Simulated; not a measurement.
# Optical response of CsBr

CsBr in the cubic space group Pm3̄m, a = 4.286 Å. The response was computed with PBE, from independent transitions between the bands, on a mesh of 4 × 4 × 4 k-points, with Gaussian lines of 0.25 eV full width.

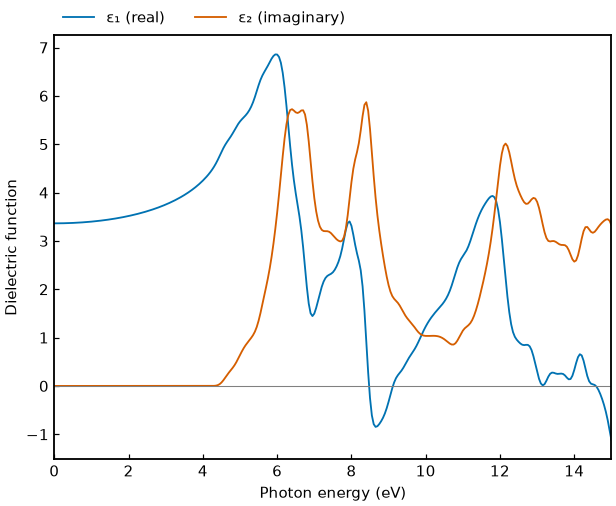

The curve of ε₁ starts from ε∞ = 3.36, which gives a refractive index of 1.83 for light well below the gap. ε₂ is largest at 8.4 eV (5.87) and almost as large at 6.4 eV, with a further clear peak at 12.1 eV. ε₁ first turns negative at 8.5 eV. The smallest vertical gap on the mesh is 4.53 eV.

Weak waves in the curves can still stem from the k-mesh. The attraction between electron and hole is left out; with a gap this wide it binds excitons that shape the first part of a measured spectrum. Local fields are left out too. Since PBE tends to underestimate gaps, a measured spectrum probably starts at higher energy, and what the run absorbs below the true gap is an error of the functional.

The run (SCF and optical response, PBE, CsBr, 2 atoms, k-mesh 5×5×5, cutoff 420 eV, dense mesh 4×4×4) took 5.4 s on 4 threads of Arm Neoverse N1, shared host.
